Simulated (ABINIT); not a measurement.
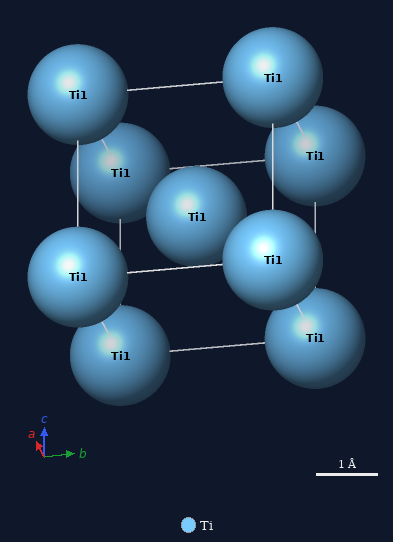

**Figure 1.** The structure (spheres-only view of the cell 2 times as large as that of the calculation, set on its symmetry axes, seen at an oblique angle; atoms are numbered from 1 in the order of the input).

Run report: Ti, optical-spectrum calculation (part 1 of 2)

The run: optical-spectrum calculation of Ti (1 atom in the cell). Method and program: Kohn-Sham DFT of a periodic cell, LDA, PseudoDojo NC SR LDA v0.4.1 standard, no spin polarisation (ABINIT 10.8.3).

The structure derives from an entry of the Crystallography Open Database.

**Input**
```
# Datasets
ndtset 3

# Pseudopotentials
pp_dirpath "./"
pseudos "Ti.upf"

# Structure
acell 3*1.0 Angstrom
rprim
    -1.6410000000     1.6410000000     1.6410000000
     1.6410000000    -1.6410000000     1.6410000000
     1.6410000000     1.6410000000    -1.6410000000
ntypat 1
znucl 22
natom 1
typat 1
xred
            0.0            0.0            0.0

# Plane-wave basis
ecut 35.0

# k points
ngkpt 14 14 14
nshiftk 2
shiftk
     0.2500000000     0.2500000000     0.2500000000
    -0.2500000000    -0.2500000000    -0.2500000000
istwfk *1

# Exchange and correlation
ixc 7

# Bands and occupations
occopt 3
tsmear 0.2 eV

# SCF cycle
nstep 80

# Output
iomode 3
prteig 0
prtebands 0

# Dataset 1: ground state
nband1 10
tolvrs1 1.0e-12
prtden1 1
prtwf1 0
kptopt1 1

# Dataset 2: empty bands at fixed density
iscf2 -3
getden2 1
nband2 16
nbdbuf2 4
tolwfr2 1.0e-12
nstep2 120
prtden2 0
kptopt2 1

# Dataset 3: wave functions and velocity matrix elements in the full zone
optdriver3 8
wfk_task3 "wfk_optics_fullbz"
getwfk3 2
nband3 12
kptopt3 1
prtevk3 1
inclvkb3 2
```

**File optic.abi**
```
&FILES
 ddkfile_1 = 'runo_DS3_1_EVK.nc',
 ddkfile_2 = 'runo_DS3_2_EVK.nc',
 ddkfile_3 = 'runo_DS3_3_EVK.nc',
 wfkfile = 'runo_DS3_WFK.nc'
/
&PARAMETERS
 broadening = 0.007350,
 domega = 0.002,
 maxomega = 0.8,
 scissor = 0.000000,
 tolerance = 0.002
/
&COMPUTATIONS
 num_lin_comp = 1,
 lin_comp = 11,
 num_nonlin_comp = 0
/
```

Launched with:
```bash
abinit run.abi > log 2>&1
optic optic.abi > optic.log 2>&1
```

**Log**
```
.Version 10.8.3 of ABINIT
 DATASET    1 : space group Im -3 m (#229); Bravais cI (body-center cubic)
================================================================================
 Values of the parameters that define the memory need for DATASET  1.
     intxc =       0    ionmov =       0      iscf =       7    lmnmax =       6
     lnmax =       6     mgfft =      30  mpssoang =       3    mqgrid =    3001
     natom =       1  nloc_mem =       1    nspden =       1   nspinor =       1
    nsppol =       1      nsym =      48    n1xccc =    2501    ntypat =       1
    occopt =       3   xclevel =       1
       mpw =        1201          nfft =       27000          nkpt =         168
================================================================================
================================================================================

 DATASET    2 : space group Im -3 m (#229); Bravais cI (body-center cubic)
================================================================================
 Values of the parameters that define the memory need for DATASET  2.
     intxc =       0    ionmov =       0      iscf =      -3    lmnmax =       6
     lnmax =       6     mgfft =      30  mpssoang =       3    mqgrid =    3001
     natom =       1  nloc_mem =       1    nspden =       1   nspinor =       1
    nsppol =       1      nsym =      48    n1xccc =    2501    ntypat =       1
    occopt =       3   xclevel =       1
       mpw =        1201          nfft =       27000          nkpt =         168
================================================================================
================================================================================

 DATASET    3 : space group Im -3 m (#229); Bravais cI (body-center cubic)
================================================================================
 Values of the parameters that define the memory need for DATASET  3.
     intxc =       0    ionmov =       0      iscf =       7    lmnmax =       6
     lnmax =       6     mgfft =      30  mpssoang =       3    mqgrid =    3001
     natom =       1  nloc_mem =       1    nspden =       1   nspinor =       1
    nsppol =       1      nsym =      48    n1xccc =    2501    ntypat =       1
    occopt =       3   xclevel =       1
       mpw =        1201          nfft =       27000          nkpt =         168
================================================================================
================================================================================

--------------------------------------------------------------------------------
------------- Echo of variables that govern the present computation ------------
--------------------------------------------------------------------------------
 -outvars: echo values of preprocessed input variables --------
            acell      1.8897261259E+00  1.8897261259E+00  1.8897261259E+00 Bohr
              amu      4.78800000E+01
             ecut      3.50000000E+01 Hartree
           getden1          0
           getden2          1
           getden3          0
           getwfk1          0
           getwfk2          0
           getwfk3          2
             iscf1          7
             iscf2         -3
             iscf3          7
              ixc           7
           jdtset        1    2    3
                       outvar_i_n : Printing only first  50 k-points.
         kptrlatt       14    0   14      0   14   14    -14  -14    0
          kptrlen      8.68291360E+01
            natom           1
            nband1         10
            nband2         16
            nband3         12
           nbdbuf1          0
           nbdbuf2          4
           nbdbuf3          0
           ndtset           3
            ngfft          30      30      30
             nkpt         168
            nstep1         80
            nstep2        120
            nstep3         80
             nsym          48
           ntypat           1
                       prtocc : prtvol=0, do not print more k-points.
                       prtocc : prtvol=0, do not print more k-points.
                       prtocc : prtvol=0, do not print more k-points.
           occopt           3
        optdriver1          0
        optdriver2          0
        optdriver3          8
           prtden1          1
           prtden2          0
           prtden3          1
        prtebands           0
           prteig           0
           prtevk1          0
           prtevk2          0
           prtevk3          1
            prtwf1          0
            prtwf2          1
            prtwf3          1
            rprim     -1.6410000000E+00  1.6410000000E+00  1.6410000000E+00
                       1.6410000000E+00 -1.6410000000E+00  1.6410000000E+00
                       1.6410000000E+00  1.6410000000E+00 -1.6410000000E+00
           shiftk      5.00000000E-01  5.00000000E-01 -5.00000000E-01
          spgroup         229
           tolvrs1     1.00000000E-12
           tolvrs2     0.00000000E+00
           tolvrs3     0.00000000E+00
           tolwfr1     0.00000000E+00
           tolwfr2     1.00000000E-12
           tolwfr3     0.00000000E+00
           tsmear      7.34986444E-03 Hartree
            typat      1
         wfk_task1          0
         wfk_task2          0
         wfk_task3          7
                       outvars : Printing only first  50 k-points.
            znucl       22.00000

================================================================================

 chkinp: Checking input parameters for consistency, jdtset=   1.

 chkinp: Checking input parameters for consistency, jdtset=   2.

 chkinp: Checking input parameters for consistency, jdtset=   3.

================================================================================
== DATASET  1 ==================================================================

--- !DatasetInfo
iteration_state: {dtset: 1, }
dimensions: {natom: 1, nkpt: 168, mband: 10, nsppol: 1, nspinor: 1, nspden: 1, mpw: 1201, }
cutoff_energies: {ecut:  35.0, pawecutdg:  -1.0, }
electrons: {nelect:   1.20000000E+01, charge:   0.00000000E+00, occopt:   3.00000000E+00, tsmear:   7.34986444E-03, }
meta: {optdriver: 0, ionmov: 0, optcell: 0, iscf: 7, paral_kgb: 0, }
...

 Exchange-correlation functional for the present dataset will be:
  LDA: Perdew-Wang 92 LSD fit to Ceperley-Alder data - ixc=7
  J.P.Perdew and Y.Wang, PRB 45, 13244 (1992)

 Real(R)+Recip(G) space primitive vectors, cartesian coordinates (Bohr,Bohr^-1):
 R(1)= -3.1010406  3.1010406  3.1010406  G(1)=  0.0000000  0.1612362  0.1612362
 R(2)=  3.1010406 -3.1010406  3.1010406  G(2)=  0.1612362  0.0000000  0.1612362
 R(3)=  3.1010406  3.1010406 -3.1010406  G(3)=  0.1612362  0.1612362  0.0000000
 Unit cell volume ucvol=  1.1928404E+02 bohr^3
 Angles (23,13,12)=  1.09471221E+02  1.09471221E+02  1.09471221E+02 degrees

 getcut: wavevector=  0.0000  0.0000  0.0000  ngfft=  30  30  30
         ecut(hartree)=     35.000   => boxcut(ratio)=   2.09727

--- Pseudopotential description ------------------------------------------------
- pspini: atom type   1  psp file is ./Ti.upf
  22.00000  12.00000  180309                  znucl, zion, pspdat
12 -1012 2 -1 1568                            pspcod,pspxc,lmax,lloc,mmax
     nproj     2     2     2

   1.78123585E+02                                ecore*ucvol(ha*bohr**3)
--------------------------------------------------------------------------------

================================================================================

--- !BeginCycle
iteration_state: {dtset: 1, }
solver: {iscf: 7, nstep: 80, nline: 4, wfoptalg: 0, }
tolerances: {tolvrs: 1.00E-12, }
...

     iter   Etot(hartree)      deltaE(h)  residm     vres2
 ETOT  1  -59.303081042826    -5.930E+01 2.972E-01 3.990E+01
 ETOT  2  -59.332155517151    -2.907E-02 5.028E-02 4.259E+01
 ETOT  3  -59.345195497464    -1.304E-02 1.137E-02 1.653E-01
 ETOT  4  -59.345250752041    -5.525E-05 4.109E-03 1.357E-02
 ETOT  5  -59.345254801793    -4.050E-06 4.220E-03 2.635E-06
 ETOT  6  -59.345254808855    -7.062E-09 1.189E-02 8.293E-08
 ETOT  7  -59.345254808932    -7.729E-11 2.658E-03 8.033E-09
 ETOT  8  -59.345254808936    -4.285E-12 2.681E-03 3.572E-11
 ETOT  9  -59.345254808936     1.918E-13 6.760E-04 1.164E-13

 At SCF step    9       vres2   =  1.16E-13 < tolvrs=  1.00E-12 =>converged.

 Cartesian components of stress tensor (hartree/bohr^3)
  sigma(1 1)=  3.48096041E-04  sigma(3 2)=  0.00000000E+00
  sigma(2 2)=  3.48096041E-04  sigma(3 1)=  0.00000000E+00
  sigma(3 3)=  3.48096041E-04  sigma(2 1)=  0.00000000E+00
```
